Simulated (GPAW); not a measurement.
# Ba2FeReO6: which magnetic order is lowest, part 2 of 2

Wanted: the moments of Ba2FeReO6 and the energy of each order that was tried.

GPAW 26.7.0; PBE with U = 4.5 eV on Fe d and U = 1.5 eV on Re d; plane waves with GPAW's PAW setups, scalar-relativistic.

So far. Step 2 (Run 1 (ferro ++)): After 17 cycles the largest moment stands at 4.16 μB.

### Step 3. Order 2, typed as ferri +-

Reversing part of the moments tests the sign of the couplings between them.

The input, order2.py:

```python
import json
import numpy as np
from ase import Atoms
from ase.parallel import paropen, parprint
from gpaw import GPAW

atoms = Atoms(['Ba', 'Ba', 'Fe', 'Re', 'O', 'O', 'O', 'O', 'O', 'O'],
    cell=[[0.0, 4.07967113, 4.07967113],
         [4.07967113, 0.0, 4.07967113],
         [4.07967113, 4.07967113, 0.0]],
    scaled_positions=[[0.25, 0.25, 0.25],
         [0.75, 0.75, 0.75],
         [0.0, 0.0, 0.0],
         [0.5, 0.5, 0.5],
         [0.743139, 0.256861, 0.743139],
         [0.256861, 0.743139, 0.256861],
         [0.256861, 0.743139, 0.743139],
         [0.256861, 0.256861, 0.743139],
         [0.743139, 0.256861, 0.256861],
         [0.743139, 0.743139, 0.256861]],
    pbc=True,
    magmoms=[0.0, 0.0, 4.0, -2.0, 0.0, 0.0, 0.0, 0.0, 0.0, 0.0])
atoms.calc = GPAW(mode={'name': 'pw', 'ecut': 700},
    xc='PBE',
    kpts={'size': (6, 6, 6), 'gamma': True},
    occupations={'name': 'fermi-dirac', 'width': 0.05},
    convergence={'density': 1e-05, 'energy': 1e-05},
    maxiter=200,
    setups={'Fe': ':d,4.5', 'Re': ':d,1.5'},
    symmetry={'tolerance': 1e-4},
    txt='order2.txt')
e = atoms.get_potential_energy(force_consistent=True)
res = {'free_energy': e, 'energy_sigma0': atoms.get_potential_energy(), 'fermi_energy': atoms.calc.get_fermi_level()}
res['moments'] = atoms.get_magnetic_moments().tolist()
res['total'] = atoms.get_magnetic_moment()
parprint('site moments (muB):', np.round(res['moments'], 3))
parprint(f"total moment: {res['total']:.3f} muB")
parprint(f'free energy: {e:.6f} eV')
atoms.calc.write('order2.gpw')
with paropen('results.json', 'w') as f:
    json.dump(res, f)
```

Run with:

```sh
> OMP_NUM_THREADS=1 mpirun -n 4 gpaw python order2.py > order2.log
```

Numbers of over 12 decimals in the logs are rounded to 6 here.

The program printed:

```text
site moments (muB): [-4.000e-03 -4.000e-03  4.113e+00 -1.321e+00  3.800e-02  3.800e-02
  3.800e-02  3.800e-02  3.800e-02  3.800e-02]
total moment: 3.000 muB
free energy: -73.860748 eV

--- order2.txt ---
Input parameters:
  mode=PW(ecut=700),
  convergence={'density': 1e-05, 'energy': 1e-05},
  kpts=MonkhorstPack(size=(6, 6, 6), gamma=True),
  maxiter=200,
  occupations=Occupations(name='fermi-dirac', width=0.05),
  setups={'Fe': ':d,4.5', 'Re': ':d,1.5'},
  symmetry=Symmetry(tolerance=0.0001),
  xc=XC(name='PBE')

Diagonalizing LCAO Hamiltonian
Converting LCAO to pw mode

                          Ba
                    O
                     O
               O    Re   O
                  O

                    O
             Ba

       Fe

Atoms  # Å, Bohr magnetons
|   | symbol |        x |        y |        z |    initial magnetic moments |
|---|--------|----------|----------|----------|-----------------------------|
| 0 |     Ba | 2.039836 | 2.039836 | 2.039836 | ( 0.0000,  0.0000,  0.0000) |
| 1 |     Ba | 6.119507 | 6.119507 | 6.119507 | ( 0.0000,  0.0000,  0.0000) |
| 2 |     Fe | 0.000000 | 0.000000 | 0.000000 | ( 0.0000,  0.0000,  4.0000) |
| 3 |     Re | 4.079671 | 4.079671 | 4.079671 | ( 0.0000,  0.0000, -2.0000) |
| 4 |      O | 4.079671 | 6.063525 | 4.079671 | ( 0.0000,  0.0000,  0.0000) |
| 5 |      O | 4.079671 | 2.095817 | 4.079671 | ( 0.0000,  0.0000,  0.0000) |
| 6 |      O | 6.063525 | 4.079671 | 4.079671 | ( 0.0000,  0.0000,  0.0000) |
| 7 |      O | 4.079671 | 4.079671 | 2.095817 | ( 0.0000,  0.0000,  0.0000) |
| 8 |      O | 2.095817 | 4.079671 | 4.079671 | ( 0.0000,  0.0000,  0.0000) |
| 9 |      O | 4.079671 | 4.079671 | 6.063525 | ( 0.0000,  0.0000,  0.0000) |

Unit cell  # Å
| periodic |        x |        y |        z |  lengths |    angles |
|----------|----------|----------|----------|----------|-----------|
|      yes | 0.000000 | 4.079671 | 4.079671 | 5.769526 | 60.000000 |
|      yes | 4.079671 | 0.000000 | 4.079671 | 5.769526 | 60.000000 |
|      yes | 4.079671 | 4.079671 | 0.000000 | 5.769526 | 60.000000 |

Number of symmetries: 48

BZ-sampling:
  Number of BZ points: 216
  Number of IBZ points: 16

  Monkhorst-Pack size: [6, 6, 6]
  Monkhorst-Pack shift: [0.083333, 0.083333, 0.083333]

Plane wave coefficients: 5769
Cutoff: 700.0 eV

Spin-components: 2 (collinear spins)
Bands:           52
Projectors:      54
Spin-degeneracy: 1
Datatype:        complex128

Parallelization:
  kpt:    4
  domain: 1
  band:   1

Density:
  Valence electrons: 77.0
  Components: 2
  Grid points: [36 36 36]
  Charge: 0.0  # |e|

Potential:
  Grid points: [36 36 36]

[... setups left out ...]
Reference energy: -943107.808945  # eV

eigensolver:
  PPCG
  Converge bands: occupied
  niter=2

density mixing:
  MSR1-Mixer
  Pratt-step length: 0.05
  Maximum mixing coefficient: 0.75
  Old densities: 10
  SVD Regularization: 0.005
  Good broyden scale: 1.0
  Trust region scale: 1.0
  Backstep threshold: 4.0
  History deletion threshold: 6.0
  Fourier metric: weight=20.0, sigma=0.015

occupation numbers:
  Fermi-Dirac:
    width: 0.0500  # eV

poisson solver:
  ecut: 5600.0  # eV

xc functional:
  name: PBE with 2 nearest neighbor stencil

convergence criteria:
- Maximum integral of absolute [dens]ity change: 1e-05 electrons / valence electron
- Maximum [total energy] change in last 3 cyles: 1e-05 eV / valence electron
- Maximum integral of absolute [eigenst]ate change: 4e-08 eV^2 / valence electron
maximum number of iterations: 200

SCF iterations
|iter     |      energy | eigst |  dens |  magmom |
|---------|-------------|-------|-------|---------|
|iter:   1|       0s |  -81.720756 | +0.25 |       |  +2.0017|
|iter:   2|       5s |  -79.062387 | -0.91 | -0.82 |  +2.0516|
|iter:   3|      10s |  -73.664309 | -0.34 | -0.88 |  +2.4533|
|iter:   4|      15s |  -73.792283 | -1.72 | -1.34 |  +2.6544|
|iter:   5|      20s |  -73.963803 | -1.96 | -1.53 |  +2.7810|
|iter:   6|      24s |  -73.835767 | -2.32 | -1.47 |  +2.8790|
|iter:   7|      30s |  -73.847247 | -3.01 | -1.89 |  +2.9944|
|iter:   8|      34s |  -73.848801 | -4.01 | -2.57 |  +3.0031|
|iter:   9|      39s |  -73.849245 | -4.67 | -2.89 |  +3.0014|
|iter:  10|      44s |  -73.849303c| -5.34 | -3.29 |  +3.0005|
|iter:  11|      48s |  -73.849313c| -6.25 | -3.78 |  +2.9999|
|iter:  12|      53s |  -73.849315c| -6.92 | -4.23 |  +2.9999|
|iter:  13|      57s |  -73.849314c| -7.59c| -4.70 |  +3.0000|
|iter:  14|      60s |  -73.849314c| -7.70c| -5.31c|  +3.0000|

Converged in 14 steps
Energy contributions relative to reference atoms: (reference = -943107.808945)

Energy contributions:
  Kinetic:          64.006563
  Coulomb:         -63.765323
  Zero:              1.208452
  External:          0.000000
  Xc:              -75.287572
  Entropy:          -0.022868
  Spinorbit:         0.000000
  ----------------------------
  Free energy:     -73.860748
  Extrapolated:    -73.849314

dipole moment: (-19.963656, -19.963656, -19.963656)  # |e|*Ang

Total magnetic moment: (0.000000, 0.000000, 3.000011)

Local magnetic moments
|        x |        y |         z |
|----------|----------|-----------|
| 0.000000 | 0.000000 | -0.004460 |  # Ba   0
| 0.000000 | 0.000000 | -0.004460 |  # Ba   1
| 0.000000 | 0.000000 |  4.113059 |  # Fe   2
| 0.000000 | 0.000000 | -1.321388 |  # Re   3
| 0.000000 | 0.000000 |  0.038294 |  # O    4
| 0.000000 | 0.000000 |  0.038294 |  # O    5
| 0.000000 | 0.000000 |  0.038294 |  # O    6
| 0.000000 | 0.000000 |  0.038294 |  # O    7
| 0.000000 | 0.000000 |  0.038294 |  # O    8
| 0.000000 | 0.000000 |  0.038294 |  # O    9

Fermi level: 9.208
Eigenvalues  # (at kpt = [0.000, 0.000, 0.000])
| band index |      eig [eV] | occ [0-1] |      eig [eV] | occ [0-1] |
|------------|---------------|-----------|---------------|-----------|
|          0 |       -34.144 |     1.000 |       -35.052 |     1.000 |
|        ... |               |           |               |           |
|         31 |         6.185 |     1.000 |         6.959 |     1.000 |
|         32 |         6.185 |     1.000 |         7.283 |     1.000 |
|         33 |         6.185 |     1.000 |         7.283 |     1.000 |
|         34 |         6.875 |     1.000 |         7.283 |     1.000 |
|         35 |         6.875 |     1.000 |         8.166 |     1.000 |
|         36 |         6.875 |     1.000 |         8.166 |     1.000 |
|         37 |         7.222 |     1.000 |         8.166 |     1.000 |
|         38 |         7.222 |     1.000 |        10.628 |     0.000 |
|         39 |         7.222 |     1.000 |        10.628 |     0.000 |
|         40 |        10.460 |     0.000 |        10.639 |     0.000 |
|         41 |        10.460 |     0.000 |        10.639 |     0.000 |
|         42 |        10.460 |     0.000 |        10.639 |     0.000 |
|         43 |        12.371 |     0.000 |        12.347 |     0.000 |
|         44 |        12.371 |     0.000 |        12.347 |     0.000 |
|         45 |        13.340 |     0.000 |        13.449 |     0.000 |
|         46 |        13.716 |     0.000 |        13.689 |     0.000 |
|        ... |               |           |               |           |
|         51 |        17.341 |     0.000 |        15.613 |     0.000 |

No gap
No difference between direct/indirect transitions
```

The job ended after 70 s (4 MPI ranks of Arm Neoverse V2, shared host; peak memory 1.4 GiB; 4.7 min of CPU time).

Spin moment in the augmentation sphere by atom:

```csv
atom,spin moment in the augmentation sphere (μB)
Ba1,0.00
Ba2,0.00
Fe3,4.11
Re4,-1.32
O5,0.04
O6,0.04
O7,0.04
O8,0.04
O9,0.04
O10,0.04
```

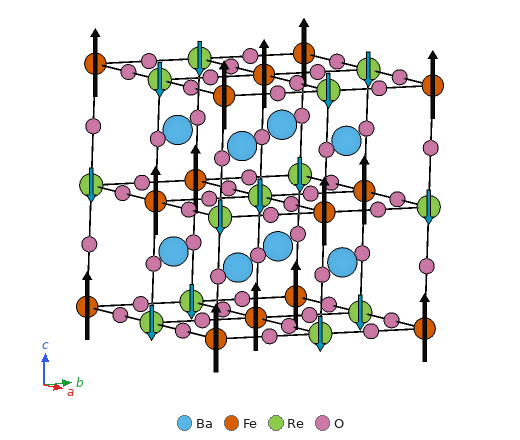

Spin moment in the augmentation sphere as arrows, the longest 4.11 μB. Up and down stand for the sign. Arrows give size and sign along the axis of quantisation, drawn up and down the page. Each arrow also spans its atom, so small moments look longer than they are. The two directions have two colours. Some periodic images of atoms are drawn too.

This step gave:

```yaml
magnetization: 3.000 μB
final_state: ferrimagnetic
```

It lies 225 meV a seeded atom under the first start, and its largest moment is 4.11 μB against 4.16 μB.

### Step 4. Start 3: no spin polarisation

This run holds no moments, which gives a state to set the others against.

nospin.py is the script of step 3 with these lines changed:

```diff
@@ -20,4 +20,3 @@
          [0.743139, 0.743139, 0.256861]],
-    pbc=True,
-    magmoms=[0.0, 0.0, 4.0, -2.0, 0.0, 0.0, 0.0, 0.0, 0.0, 0.0])
+    pbc=True)
 atoms.calc = GPAW(mode={'name': 'pw', 'ecut': 700},
@@ -30,11 +29,7 @@
     symmetry={'tolerance': 1e-4},
-    txt='order2.txt')
+    txt='nospin.txt')
 e = atoms.get_potential_energy(force_consistent=True)
 res = {'free_energy': e, 'energy_sigma0': atoms.get_potential_energy(), 'fermi_energy': atoms.calc.get_fermi_level()}
-res['moments'] = atoms.get_magnetic_moments().tolist()
-res['total'] = atoms.get_magnetic_moment()
-parprint('site moments (muB):', np.round(res['moments'], 3))
-parprint(f"total moment: {res['total']:.3f} muB")
 parprint(f'free energy: {e:.6f} eV')
-atoms.calc.write('order2.gpw')
+atoms.calc.write('nospin.gpw')
 with paropen('results.json', 'w') as f:
```

Run with:

```sh
> OMP_NUM_THREADS=1 mpirun -n 4 gpaw python nospin.py > nospin.log
```

The program printed:

```text
free energy: -71.468382 eV

--- nospin.txt ---
Input parameters:
  mode=PW(ecut=700),
  convergence={'density': 1e-05, 'energy': 1e-05},
  kpts=MonkhorstPack(size=(6, 6, 6), gamma=True),
  maxiter=200,
  occupations=Occupations(name='fermi-dirac', width=0.05),
  setups={'Fe': ':d,4.5', 'Re': ':d,1.5'},
  symmetry=Symmetry(tolerance=0.0001),
  xc=XC(name='PBE')

Diagonalizing LCAO Hamiltonian
Converting LCAO to pw mode

[...]
|        ... |               |           |
|         30 |         6.374 |     2.000 |
|         31 |         6.374 |     2.000 |
|         32 |         6.751 |     2.000 |
|         33 |         6.751 |     2.000 |
[...]
|         43 |        12.231 |     0.000 |
|         44 |        12.231 |     0.000 |
|         45 |        13.453 |     0.000 |
|        ... |               |           |
|         50 |        15.140 |     0.000 |

No gap
No difference between direct/indirect transitions


[key lines of the parts left out:]
Free energy:     -71.468382
Converged in 19 steps
dipole moment: (-19.583950, -19.583950, -19.583950)  # |e|*Ang
Fermi level: 9.361
```

Run time: 46 s. Hardware: 4 MPI ranks; peak memory 1.2 GiB.

Read from the output:

```yaml
final_state: non-magnetic (no spin polarisation)
```

It lies 971 meV a seeded atom over the first start.

### Step 5. Energies of the orders

These are free energies at a smearing of 0.05 eV, so its entropy term is in the differences. They are divided by the number of seeded atoms, so that cells of unlike size compare.

Orders:

```csv
start,final state,typed order kept,energy over the lowest (meV a seeded atom),largest site moment (μB),net moment (μB a primitive cell),mesh matched,CPU time (s)
ferro ++,ferromagnetic,yes,224.9,4.164,6.43,yes,340.9
ferri +-,ferrimagnetic,yes,0,4.113,3,yes,279.9
no spin polarisation,non-magnetic,-,1196,0,0,yes,184.6
```

### Step 6. Results

| Item | Value |
| --- | --- |
| lowest state found | ferrimagnetic (typed ferri +-) |
| largest site moment | 4.11 μB |
| next state | ferromagnetic, 225 meV a seeded atom higher |
| run without spin seeds, over the lowest | 1196 meV a seeded atom |

In words: The lowest state found is ferrimagnetic, reached from the start ferri +-, with moments up to 4.11 μB. The next state costs 225 meV a seeded atom. Under a U a spinless open shell is left with part-filled orbitals, which the U penalises, so its energy is no clean measure of what the moments gain. This is the lowest of 3 finished starts, no proof of the ground state.

[Logs and program files are shortened in this print: banners, set-up blocks, solver, clock and traceback lines can be left out without a mark of their own.]

[Logs are printed without paths, hosts, clocks, repeated set-up lines and the standing remarks that a program may print on its own settings, such as how far it seeks lower states.]

[Hosts, paths, dates, database ids (printed as entryN), source tags and the programs' standing remarks are cut or masked in the printed files.]

[Where a cell is said to come from a database of computed structures, the database is the Materials Project.]
